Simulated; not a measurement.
## Preparing AlCl3 (C2/m) as a host crystal

Aim: the runs on the perfect crystal AlCl3 (C2/m) that a defect calculation needs first.

Method: plane-wave PAW DFT, PBEsol; relaxation of the defect-free supercell from random displacements, a test of the host's stability.

**1. Set-up**

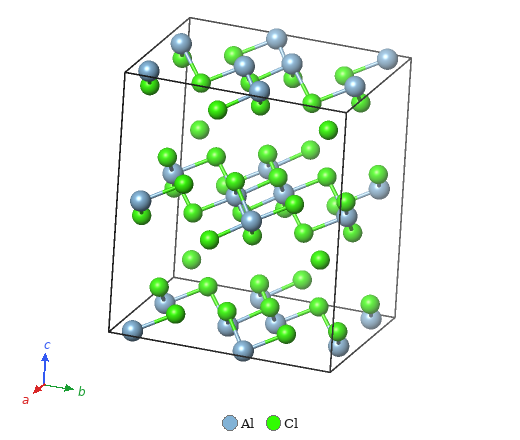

The cell as given, slightly off an axis (aluminium light blue, chlorine green). Bonds to atoms that aren't drawn are left out. Some periodic images of atoms are drawn too.

The cell holds 64 atoms: 16 Al and 48 Cl. Its edges and angles: a = 11.866 Å, b = 11.866 Å, c = 13.156 Å, α = 98.3°, β = 98.3°, γ = 120.0°.

**2. Defect free supercell relaxed from displaced atoms**

The input displaces the atoms at random before the relaxation, so that it can leave a symmetric saddle if there is one.

File pristine.rattled/input.yaml:

```yaml
crystal:
  lattice:
    - [5.9336606915, -10.2762368582, 0.0035501775]
    - [5.9336606915, 10.2762368582, 0.0035501775]
    - [-3.8118194301, 0.0, 12.5917602798]
  atoms:
    - { symbol: Al, position: [0.416683632, 0.083316368, 0.0] }
    - { symbol: Al, position: [0.083316368, 0.416683632, 0.0] }
    - { symbol: Cl, position: [0.3958966476, 0.3958966476, 0.3944572341] }
    - { symbol: Cl, position: [0.1041033524, 0.1041033524, 0.1055427659] }
    - { symbol: Cl, position: [0.2838032612, 0.4634577704, 0.1054545086] }
    - { symbol: Cl, position: [0.0365422296, 0.2161967388, 0.3945454914] }
    - { symbol: Cl, position: [0.2161967388, 0.0365422296, 0.3945454914] }
    - { symbol: Cl, position: [0.4634577704, 0.2838032612, 0.1054545086] }
    - { symbol: Al, position: [0.416683632, 0.083316368, 0.5] }
    - { symbol: Al, position: [0.083316368, 0.416683632, 0.5] }
    - { symbol: Cl, position: [0.3958966476, 0.3958966476, 0.8944572341] }
    - { symbol: Cl, position: [0.1041033524, 0.1041033524, 0.6055427659] }
    - { symbol: Cl, position: [0.2838032612, 0.4634577704, 0.6054545087] }
    - { symbol: Cl, position: [0.0365422296, 0.2161967388, 0.8945454914] }
    - { symbol: Cl, position: [0.2161967388, 0.0365422296, 0.8945454914] }
    - { symbol: Cl, position: [0.4634577704, 0.2838032612, 0.6054545087] }
    - { symbol: Al, position: [0.416683632, 0.583316368, 0.0] }
    - { symbol: Al, position: [0.083316368, 0.916683632, 0.0] }
    - { symbol: Cl, position: [0.3958966476, 0.8958966476, 0.3944572341] }
    - { symbol: Cl, position: [0.1041033524, 0.6041033524, 0.1055427659] }
    - { symbol: Cl, position: [0.2838032612, 0.9634577704, 0.1054545086] }
    - { symbol: Cl, position: [0.0365422296, 0.7161967388, 0.3945454914] }
    - { symbol: Cl, position: [0.2161967388, 0.5365422296, 0.3945454914] }
    - { symbol: Cl, position: [0.4634577704, 0.7838032612, 0.1054545086] }
    - { symbol: Al, position: [0.416683632, 0.583316368, 0.5] }
    - { symbol: Al, position: [0.083316368, 0.916683632, 0.5] }
    - { symbol: Cl, position: [0.3958966476, 0.8958966476, 0.8944572341] }
    - { symbol: Cl, position: [0.1041033524, 0.6041033524, 0.6055427659] }
    - { symbol: Cl, position: [0.2838032612, 0.9634577704, 0.6054545087] }
    - { symbol: Cl, position: [0.0365422296, 0.7161967388, 0.8945454914] }
    - { symbol: Cl, position: [0.2161967388, 0.5365422296, 0.8945454914] }
    - { symbol: Cl, position: [0.4634577704, 0.7838032612, 0.6054545087] }
    - { symbol: Al, position: [0.916683632, 0.083316368, 0.0] }
    - { symbol: Al, position: [0.583316368, 0.416683632, 0.0] }
    - { symbol: Cl, position: [0.8958966476, 0.3958966476, 0.3944572341] }
    - { symbol: Cl, position: [0.6041033524, 0.1041033524, 0.1055427659] }
    - { symbol: Cl, position: [0.7838032612, 0.4634577704, 0.1054545086] }
    - { symbol: Cl, position: [0.5365422296, 0.2161967388, 0.3945454914] }
    - { symbol: Cl, position: [0.7161967388, 0.0365422296, 0.3945454914] }
    - { symbol: Cl, position: [0.9634577704, 0.2838032612, 0.1054545086] }
    - { symbol: Al, position: [0.916683632, 0.083316368, 0.5] }
    - { symbol: Al, position: [0.583316368, 0.416683632, 0.5] }
    - { symbol: Cl, position: [0.8958966476, 0.3958966476, 0.8944572341] }
    - { symbol: Cl, position: [0.6041033524, 0.1041033524, 0.6055427659] }
    - { symbol: Cl, position: [0.7838032612, 0.4634577704, 0.6054545087] }
    - { symbol: Cl, position: [0.5365422296, 0.2161967388, 0.8945454914] }
    - { symbol: Cl, position: [0.7161967388, 0.0365422296, 0.8945454914] }
    - { symbol: Cl, position: [0.9634577704, 0.2838032612, 0.6054545087] }
    - { symbol: Al, position: [0.916683632, 0.583316368, 0.0] }
    - { symbol: Al, position: [0.583316368, 0.916683632, 0.0] }
    - { symbol: Cl, position: [0.8958966476, 0.8958966476, 0.3944572341] }
    - { symbol: Cl, position: [0.6041033524, 0.6041033524, 0.1055427659] }
    - { symbol: Cl, position: [0.7838032612, 0.9634577704, 0.1054545086] }
    - { symbol: Cl, position: [0.5365422296, 0.7161967388, 0.3945454914] }
    - { symbol: Cl, position: [0.7161967388, 0.5365422296, 0.3945454914] }
    - { symbol: Cl, position: [0.9634577704, 0.7838032612, 0.1054545086] }
    - { symbol: Al, position: [0.916683632, 0.583316368, 0.5] }
    - { symbol: Al, position: [0.583316368, 0.916683632, 0.5] }
    - { symbol: Cl, position: [0.8958966476, 0.8958966476, 0.8944572341] }
    - { symbol: Cl, position: [0.6041033524, 0.6041033524, 0.6055427659] }
    - { symbol: Cl, position: [0.7838032612, 0.9634577704, 0.6054545087] }
    - { symbol: Cl, position: [0.5365422296, 0.7161967388, 0.8945454914] }
    - { symbol: Cl, position: [0.7161967388, 0.5365422296, 0.8945454914] }
    - { symbol: Cl, position: [0.9634577704, 0.7838032612, 0.6054545087] }
basis:
  ecutwfc: 420
  xc_grid: 2
hamiltonian:
  xc: pbesol
kpoints:
  mp_grid: { grid: [1, 1, 1] }
scf:
  occupations: { method: fermi_dirac, width: 0.01 }
  max_iter: 80
output:
  forces: true
relax:
  f_tol: 0.01
  max_steps: 120
  random_displacement: { amplitude: 0.08, seed: 57 }
checkpoint:
  write: "../pristine.rattled.run"
  compress: false
  write_wavefunctions: false
  write_every: 100000
```

Run with:

```bash
$ dft run input.yaml --threads 4 --pin off --max-ram 7536MiB --backend cpu --events-out ev --progress --plain --runs-dir out
```

Numbers of over 12 decimals in the logs are rounded to 6 here.

Output:

```text
[... repeated set-up lines and file paths are left out, and long positions are rounded to six places ...]
Engine: dft, aarch64-unknown-linux-gnu
Pseudopotentials: kind: paw
Pseudopotential: Al, paw, valence charge 3, recommended cutoff 420 eV (normal), Al.paw
Pseudopotential: Cl, paw, valence charge 7, recommended cutoff 420 eV (normal), Cl.paw
Functional definition: PBEsol
  exchange = pbesol_x
  correlation = pbesol_c
Crystal: 64 atoms, lattice volume = 1535.861 Å³
Basis set: ecut = 420 eV, 30011 PW (Γ), exchange–correlation on 160×160×180 points (8 copies of the dense FFT grid, shifted against one another)
Bands: 256, of which v1, the nominal top of the filled ones, is band 192 counted from 1 (191 counted from 0)
Symmetry: 1 space group operations
k-points: 1
Non-local potential: Al, projectors of the file, l = 0: 2, l = 1: 2, l = 2: 1
Non-local potential: Cl, projectors of the file, l = 0: 2, l = 1: 2, l = 2: 2
PAW form: soft (Blöchl's): semilocal exchange-correlation on the pseudo side does not see the compensation charge
PAW frozen core: Al, regenerated for the run's functional, and the local potential with it (the file was generated under x = pbe(κ = 0.804, μ = 0.219515), c = pbe(β = 0.066725))
PAW frozen core: Cl, regenerated for the run's functional, and the local potential with it (the file was generated under x = pbe(κ = 0.804, μ = 0.219515), c = pbe(β = 0.066725))
PAW one-centre angular grid: Al, 110 points (default); XC on 64 Gauss nodes
PAW one-centre angular grid: Cl, 110 points (default); XC on 64 Gauss nodes
Initial density: superposition of atomic densities (neutral atoms: chi_scale 0, normalization atom), corrected by the library's trained network
Initial wavefunctions: pseudopotential atomic-orbital guess
Functional: x = pbesol(κ = 0.804, μ = 0.123457), c = pbesol(β = 0.046)
SCF iter   1: F=—  HF=-59408.485344 eV  |F-HF|=—  |Δ(HF+E_count)|=         —  Δρ=3.78e-3  dr2=3.11e-1  ethr=1.77e-3  ⟨swp⟩=7.0  Hψ=1192  notcnv=0  defer=44
preconditioner: auto → Resta (q_TF=auto, 2.165 Å⁻¹)  ε∞=3.2  [insulator: Δε(μ)=4.942 eV  Ē_g=12.435 eV  σ=0.010 eV  W_gap=1.00  n_scr=258 (ndim 8)  ℏωp=18.6 eV  f_vac=0.105  D(μ)=0.00/eV (n_scr^D=0)  ε∞_Penn≈3.2]
SCF iter   2: F=—  HF=-59408.417437 eV  |F-HF|=—  |Δ(HF+E_count)|=   6.79e-2  Δρ=1.52e-3  dr2=4.02e-2  ethr=8.11e-5  ⟨swp⟩=2.0  Hψ=462  notcnv=0  defer=55
SCF iter   3: F=—  HF=-59408.414944 eV  |F-HF|=—  |Δ(HF+E_count)|=   2.49e-3  Δρ=3.97e-4  dr2=1.77e-3  ethr=1.05e-5  ⟨swp⟩=2.0  Hψ=352  notcnv=0  defer=55
SCF iter   4: F=—  HF=-59408.416974 eV  |F-HF|=—  |Δ(HF+E_count)|=   2.03e-3  Δρ=1.12e-4  dr2=4.06e-4  ethr=4.61e-7  ⟨swp⟩=2.0  Hψ=391  notcnv=0  defer=55
SCF iter   5: F=—  HF=-59408.416926 eV  |F-HF|=—  |Δ(HF+E_count)|=   4.83e-5  Δρ=3.23e-5  dr2=2.95e-5  ethr=1.06e-7  ⟨swp⟩=2.0  Hψ=337  notcnv=0  defer=55
SCF iter   6: F=—  HF=-59408.416953 eV  |F-HF|=—  |Δ(HF+E_count)|=   2.64e-5  Δρ=1.39e-5  dr2=6.02e-6  ethr=7.67e-9  ⟨swp⟩=2.0  Hψ=345  notcnv=0  defer=55
SCF iter   7: F=-59408.416953 eV  HF=-59408.416953 eV  |F-HF|=2.38e-8  |Δ(HF+E_count)|=   9.43e-8  Δρ=3.95e-6  dr2=5.43e-7  ethr=6.51e-10  ⟨swp⟩=4.0  Hψ=780  notcnv=0
SCF 1 converged in 7 iterations: F = -59408.416953 eV  dr2 = 5.43e-7
  greatest PAW one-centre occupation: 0.908 electrons in one spin orbital (limit 2), on the Cl atom at site 19 (counted from 0), in its partial waves of l = 0
relax step   1: F+E_penalty+E_count = -59408.41695266 eV  Δ(F+E_penalty+E_count) = +0.000e0 eV  max|allowed force component| = 1.506e0 eV/Å  Δτ_max = 0.0000 Å  (7 SCF iters, dr2 threshold 2.50e-6 eV, accepted)
[... the SCF cycles and remarks between the steps are left out from here to the last step ...]
relax step   2: F+E_penalty+E_count = -59409.36359471 eV  Δ(F+E_penalty+E_count) = -9.466e-1 eV  max|allowed force component| = 9.951e-1 eV/Å  Δτ_max = 0.1592 Å  (6 SCF iters, dr2 threshold 1.00e-4 eV, accepted)
relax step   3: F+E_penalty+E_count = -59409.90985676 eV  Δ(F+E_penalty+E_count) = -5.463e-1 eV  max|allowed force component| = 3.812e-2 eV/Å  Δτ_max = 0.1184 Å  (5 SCF iters, dr2 threshold 6.19e-5 eV, accepted)
relax step   4: F+E_penalty+E_count = -59409.90986487 eV  Δ(F+E_penalty+E_count) = -8.107e-6 eV  max|allowed force component| = 3.786e-2 eV/Å  Δτ_max = 0.0000 Å  (4 SCF iters, accepted)
SCF iter   1: F=—  HF=-59409.910334 eV  |F-HF|=—  |Δ(HF+E_count)|=         —  Δρ=3.57e-4  dr2=1.35e-3  ethr=5.10e-6  ⟨swp⟩=3.0  Hψ=511  notcnv=0  defer=55
SCF iter   2: F=—  HF=-59409.910121 eV  |F-HF|=—  |Δ(HF+E_count)|=   2.13e-4  Δρ=1.81e-4  dr2=2.99e-4  ethr=3.51e-7  ⟨swp⟩=1.0  Hψ=295  notcnv=0  defer=55
SCF iter   3: F=—  HF=-59409.910034 eV  |F-HF|=—  |Δ(HF+E_count)|=   8.66e-5  Δρ=3.26e-5  dr2=1.53e-5  ethr=7.79e-8  ⟨swp⟩=2.0  Hψ=393  notcnv=0  defer=55
SCF iter   4: F=—  HF=-59409.911397 eV  |F-HF|=—  |Δ(HF+E_count)|=   1.36e-3  Δρ=6.80e-6  dr2=1.08e-6  ethr=3.99e-9  ⟨swp⟩=2.0  Hψ=315  notcnv=0  defer=55
SCF iter   5: F=—  HF=-59409.911397 eV  |F-HF|=—  |Δ(HF+E_count)|=   2.23e-7  Δρ=2.22e-6  dr2=1.33e-7  ethr=2.81e-10  ⟨swp⟩=2.0  Hψ=337  notcnv=0  defer=55
SCF iter   6: F=-59409.911397 eV  HF=-59409.911397 eV  |F-HF|=8.59e-9  |Δ(HF+E_count)|=   6.01e-8  Δρ=6.36e-7  dr2=1.08e-8  ethr=2.60e-11  ⟨swp⟩=4.0  Hψ=647  notcnv=0
SCF 5 converged in 6 iterations: F = -59409.911397 eV  dr2 = 1.08e-8
relax step   5: F+E_penalty+E_count = -59409.91139726 eV  Δ(F+E_penalty+E_count) = -1.532e-3 eV  max|allowed force component| = 3.653e-3 eV/Å  Δτ_max = 0.0118 Å  (6 SCF iters, accepted)
SCF converged after 6 iterations
Free energy (F): -59409.911397 eV
Harris-Foulkes:  -59409.911397 eV  (|F-HF|=8.59e-9)
Internal energy: -59409.911397 eV  (E = F + TS)
E sigma→0 (E₀):  -59409.911397 eV
Fermi energy:    3.905842 eV
--- Per-component energies (eV) ---
  E_band       = -1372.226912
  E_kinetic    = 8140.696593
  E_local      = -14357.030577  (includes V_loc(G=0)·N_el)
  E_nonlocal   = 1533.313535
  E_hartree    = 4769.389410
  E_xc         = -5727.318161
  E_vxc        = -6307.422431  (∫ρ·V_xc dr)
  E_paw        = -38074.913172  (= ΣΔE_a)
  E_vpaw       = 79.433027  (= ΣTr[D̂ρ^β])
  E_aug_tail   = 0.004479  (compensation charges beyond the density's cutoff)
  E_ewald      = -15698.124470
  E_core_change = 4.070966  (= ΣΔE_core)
  E_smearing   = -0.000000  (= −TS)
  E_closure    = -0.000000  (closes the sum)
  Σ components = -59409.911397   (vs F -59409.911397, Δ=0.00e0)
--- Forces (eV/Å), atoms counted from 1 ---
  atom   1  Al    -0.00067678    -0.00145450    -0.00068083
  atom   2  Al    -0.00137969    -0.00072887     0.00071904
  atom   3  Cl    -0.00008273    -0.00053033     0.00032302
  atom   4  Cl    -0.00038807    -0.00040152    -0.00129676
  atom   5  Cl     0.00018962     0.00005315    -0.00059286
  atom   6  Cl     0.00078693     0.00007551     0.00151323
  atom   7  Cl     0.00068766    -0.00077589     0.00147566
  atom   8  Cl    -0.00029434     0.00055741    -0.00042425
  atom   9  Al    -0.00142710    -0.00056917    -0.00194542
  atom  10  Al    -0.00073706    -0.00104029    -0.00121285
  atom  11  Cl    -0.00014556     0.00001118    -0.00016255
  atom  12  Cl     0.00089380    -0.00095896     0.00054163
  atom  13  Cl     0.00016498     0.00009916     0.00122505
  atom  14  Cl     0.00050106    -0.00038328    -0.00080290
  atom  15  Cl     0.00067344    -0.00029487    -0.00139754
  atom  16  Cl     0.00056309     0.00001326     0.00090714
  atom  17  Al    -0.00133562     0.00155631    -0.00035271
  atom  18  Al    -0.00071990     0.00046761     0.00156656
  atom  19  Cl     0.00065667     0.00094646     0.00113805
  atom  20  Cl     0.00010856     0.00069111    -0.00090439
  atom  21  Cl    -0.00013430    -0.00019458    -0.00164138
  atom  22  Cl     0.00013302    -0.00011725     0.00060633
  atom  23  Cl     0.00071444     0.00026332     0.00158999
  atom  24  Cl    -0.00011535     0.00050681    -0.00075057
  atom  25  Al     0.00079195     0.00167919    -0.00058906
  atom  26  Al    -0.00092922     0.00301165    -0.00177672
  atom  27  Cl     0.00003120     0.00073848    -0.00051391
  atom  28  Cl     0.00029717     0.00102610     0.00067890
  atom  29  Cl     0.00102667    -0.00083405     0.00171207
  atom  30  Cl    -0.00055504     0.00065412    -0.00239236
  atom  31  Cl     0.00003993    -0.00094492    -0.00106817
  atom  32  Cl    -0.00032818     0.00013432     0.00066256
  atom  33  Al     0.00109034     0.00111251     0.00365255
  atom  34  Al     0.00103519     0.00117621     0.00191586
  atom  35  Cl    -0.00024793     0.00080239     0.00096624
  atom  36  Cl    -0.00018725     0.00127470    -0.00058951
  atom  37  Cl    -0.00033582     0.00069182    -0.00068373
  atom  38  Cl     0.00059830     0.00045552     0.00042438
  atom  39  Cl    -0.00025627    -0.00042983     0.00112132
  atom  40  Cl    -0.00020663    -0.00136334    -0.00080746
[...]
atom  53  Cl     0.00035524     0.00015933    -0.00133340
  atom  54  Cl    -0.00075192    -0.00047071     0.00112340
  atom  55  Cl    -0.00062461     0.00026782    -0.00019189
  atom  56  Cl     0.00052070    -0.00039613    -0.00101352
  atom  57  Al    -0.00014458    -0.00162287     0.00022825
  atom  58  Al     0.00143863    -0.00074444    -0.00262397
  atom  59  Cl     0.00006649    -0.00089212    -0.00164225
  atom  60  Cl    -0.00097308    -0.00061395     0.00145467
  atom  61  Cl    -0.00046678     0.00053826     0.00059822
  atom  62  Cl     0.00004493     0.00022980    -0.00040132
  atom  63  Cl    -0.00044788     0.00100257    -0.00049024
  atom  64  Cl     0.00004578    -0.00035573     0.00030259
  max |Σ_I F_I| component: 7.37e-6 eV/Å
--- Relaxed structure (5 steps of the walk, 5 accepted, 0 SCFs on fresh bases) ---
  F+E_penalty+E_count = -59409.91139726 eV   max|allowed force component| = 3.653e-3 eV/Å
  atoms:
    - { symbol: Al, position: [0.417691, 0.083816, 0.001195] }
    - { symbol: Al, position: [0.084330, 0.417190, 0.001102] }
    - { symbol: Cl, position: [0.395382, 0.395530, 0.394252] }
    - { symbol: Cl, position: [0.104906, 0.104453, 0.106778] }
    - { symbol: Cl, position: [0.284799, 0.463961, 0.106522] }
    - { symbol: Cl, position: [0.035673, 0.215613, 0.394466] }
    - { symbol: Cl, position: [0.215458, 0.035972, 0.394488] }
    - { symbol: Cl, position: [0.464588, 0.284324, 0.106566] }
    - { symbol: Al, position: [0.415955, 0.082817, 0.499936] }
    - { symbol: Al, position: [0.082598, 0.416143, 0.499896] }
    - { symbol: Cl, position: [0.397069, 0.396520, 0.895460] }
    - { symbol: Cl, position: [0.103175, 0.103397, 0.605555] }
    - { symbol: Cl, position: [0.283088, 0.462938, 0.605290] }
    - { symbol: Cl, position: [0.037437, 0.216664, 0.895660] }
    - { symbol: Cl, position: [0.217205, 0.036992, 0.895772] }
    - { symbol: Cl, position: [0.462810, 0.283312, 0.605346] }
    - { symbol: Al, position: [0.417735, 0.583782, 0.001108] }
    - { symbol: Al, position: [0.084324, 0.917209, 0.001197] }
    - { symbol: Cl, position: [0.395292, 0.895515, 0.394336] }
    - { symbol: Cl, position: [0.104950, 0.604414, 0.106745] }
    - { symbol: Cl, position: [0.284817, 0.964106, 0.106682] }
    - { symbol: Cl, position: [0.035772, 0.715708, 0.394477] }
    - { symbol: Cl, position: [0.215470, 0.535854, 0.394408] }
    - { symbol: Cl, position: [0.464558, 0.784237, 0.106576] }
    - { symbol: Al, position: [0.415969, 0.582745, 0.499863] }
    - { symbol: Al, position: [0.082590, 0.916166, 0.499933] }
    - { symbol: Cl, position: [0.397002, 0.896511, 0.895580] }
    - { symbol: Cl, position: [0.103278, 0.603418, 0.605491] }
    - { symbol: Cl, position: [0.283048, 0.963025, 0.605366] }
    - { symbol: Cl, position: [0.037591, 0.716769, 0.895777] }
    - { symbol: Cl, position: [0.217236, 0.536981, 0.895691] }
    - { symbol: Cl, position: [0.462761, 0.783208, 0.605352] }
    - { symbol: Al, position: [0.917649, 0.083775, 0.001091] }
    - { symbol: Al, position: [0.584315, 0.417115, 0.001041] }
    - { symbol: Cl, position: [0.895360, 0.395535, 0.394285] }
    - { symbol: Cl, position: [0.604952, 0.104413, 0.106766] }
    - { symbol: Cl, position: [0.784790, 0.463950, 0.106500] }
    - { symbol: Cl, position: [0.535773, 0.215670, 0.394498] }
    - { symbol: Cl, position: [0.715458, 0.035981, 0.394544] }
    - { symbol: Cl, position: [0.964485, 0.284288, 0.106515] }
    - { symbol: Al, position: [0.915933, 0.082777, 0.499962] }
    - { symbol: Al, position: [0.582632, 0.416184, 0.499902] }
    - { symbol: Cl, position: [0.897098, 0.396567, 0.895468] }
    - { symbol: Cl, position: [0.603172, 0.103414, 0.605560] }
    - { symbol: Cl, position: [0.783116, 0.463032, 0.605357] }
    - { symbol: Cl, position: [0.537435, 0.216613, 0.895663] }
    - { symbol: Cl, position: [0.717177, 0.036956, 0.895688] }
    - { symbol: Cl, position: [0.962852, 0.283304, 0.605386] }
    - { symbol: Al, position: [0.917689, 0.583789, 0.001104] }
    - { symbol: Al, position: [0.584283, 0.917150, 0.001124] }
    - { symbol: Cl, position: [0.895280, 0.895510, 0.394331] }
    - { symbol: Cl, position: [0.604990, 0.604413, 0.106669] }
    - { symbol: Cl, position: [0.784773, 0.964013, 0.106563] }
    - { symbol: Cl, position: [0.535746, 0.715725, 0.394465] }
    - { symbol: Cl, position: [0.715535, 0.535960, 0.394466] }
    - { symbol: Cl, position: [0.964477, 0.784242, 0.106578] }
    - { symbol: Al, position: [0.915999, 0.582804, 0.499906] }
    - { symbol: Al, position: [0.582544, 0.916158, 0.499973] }
    - { symbol: Cl, position: [0.897036, 0.896517, 0.895558] }
    - { symbol: Cl, position: [0.603278, 0.603472, 0.605457] }
    - { symbol: Cl, position: [0.783050, 0.963014, 0.605406] }
    - { symbol: Cl, position: [0.537466, 0.716689, 0.895657] }
    - { symbol: Cl, position: [0.717229, 0.536905, 0.895613] }
    - { symbol: Cl, position: [0.962825, 0.783262, 0.605372] }
```

Run time: 61 s. Hardware: 4 threads of Arm Neoverse N1, shared host; peak memory 1.4 GiB.

The steps of the relaxation:

```csv
step,energy less that of the first step (eV),largest force component (eV/Å)
1,0.0000,1.5058
2,-0.9466,0.9951
3,-1.4929,0.0381
4,-1.4929,0.0379
5,-1.4944,0.0037
```

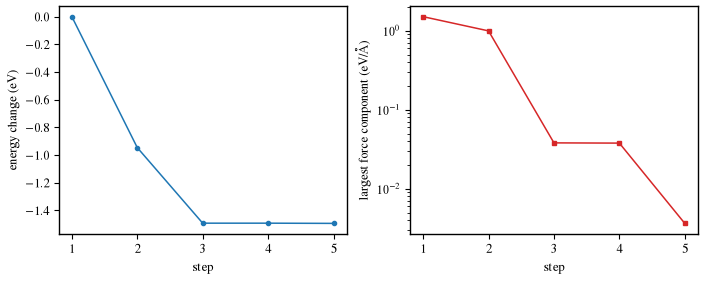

Energy and largest force along the relaxation.

The atoms that moved most (Å, from the sites as typed, ahead of the random displacement, the mean shift of all atoms taken out):

```csv
atom,dx,dy,dz,length
Cl30,0.006,-0.003,0.009,0.011
Cl12,-0.008,0.004,-0.006,0.011
Cl44,-0.008,0.004,-0.006,0.011
Cl6,-0.007,0.005,-0.008,0.011
Cl21,0.006,-0.002,0.009,0.011
Cl43,0.009,-0.004,0.006,0.011
Cl59,0.008,-0.004,0.007,0.011
Cl8,0.007,-0.005,0.007,0.011
```

The relaxation ends 23 meV an atom lower than the displaced start, with a largest force component of 0.0037 eV/Å.

**3. What came out**

```yaml
symmetric_supercell_less_the_displaced_and_relaxed_one: 0.000 eV
```

**Reading.** The energy fell by 1.494 eV from the randomly displaced start; against the sites as typed, Cl30 ends farthest off, by 0.01 Å, once the mean shift is taken out. The displaced cell ends within 0.01 eV of the symmetric one, so no lower structure shows in this supercell. All at zero temperature.

[Logs are printed without paths, hosts, clocks, repeated set-up lines and the standing remarks that a program may print on its own settings, such as how far it seeks lower states.]

[Hosts, paths, dates, database ids (printed as entryN), source tags and the programs' standing remarks are cut or masked in the printed files.]

[Runs of the host that timed out are not shown.]

[For some hosts the program warned that the k-mesh of the response run may be too coarse for force constants and the static dielectric constant; such warnings are not always shown.]
